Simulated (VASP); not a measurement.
# Density of states of Ga₂O₃

Ga₂O₃, monoclinic, space group C2/m (No. 12); a = 12.456 Å, b = 3.088 Å, c = 5.888 Å and β = 103.7°. Calculated in VASP with the PBE functional (a plane-wave cutoff of 520 eV and 15 × 15 × 8 k-points). Zero is the top of the valence band.

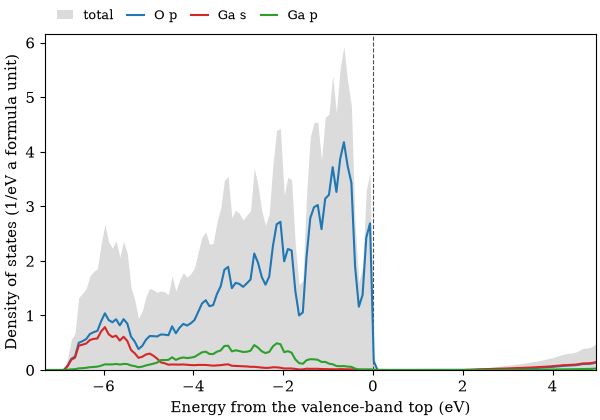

A gap of 1.96 eV parts the filled from the empty states on this mesh. The filled states reach without a break from zero down to about −6.8 eV and hold 18 electrons a formula unit; taken together they are mostly O p (about 55 %). The run's other 26 electrons a formula unit lie deeper. In the first eV above the gap the states are a mix of Ga s (35 %), O s (20 %) and O p (15 %). Gaps from PBE tend to fall short of measured ones. Just above the gap the states are so sparse that the curve seems empty up to about 2.4 eV. Shares are parts of the total, and like the curves by orbital they count only what lies inside spheres round the atoms. Ga₂O₃ is reported in other crystal structures too.

The run (VASP, SCF and DOS, PBE, Ga2O3, 10 atoms, k-mesh 15×15×8, cutoff 520 eV) took 37 min on 2 MPI ranks of AMD EPYC 9R45 (Zen 5), shared host.
